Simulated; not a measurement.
# TlCl: electron bands

TlCl in the cubic space group Pm3̄m; a = 3.834 Å. The plot shows bands computed with PBE and spin–orbit coupling (a plane-wave cutoff of 420 eV and 8 × 8 × 8 k-points). Zero is the top of the valence band.

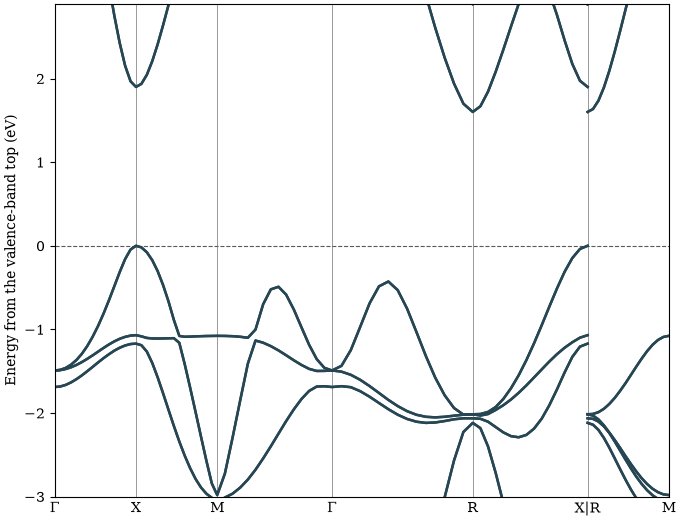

On the lines shown, the highest filled state is at X, the lowest empty one at R. That makes an indirect gap of 1.60 eV. Vertical transitions start at 1.90 eV, at X. PBE as a rule gives too small a gap, so the measured one is probably larger.

| point | highest filled (eV) | lowest empty (eV) | difference (eV) |
| --- | --- | --- | --- |
| Γ | −1.49 | 6.25 | 7.74 |
| X | 0.00 | 1.90 | 1.90 |
| M | −1.08 | 4.21 | 5.29 |
| R | −2.02 | 1.60 | 3.62 |

Some of these levels lie outside the frame of the plot.

Cost of the run (SCF, bands and DOS, PBE, spin-orbit, TlCl, 2 atoms, k-mesh 8×8×8, cutoff 420 eV, dense mesh 12×12×12): 39 s of wall time on 2 threads of Arm Neoverse V1, shared host.
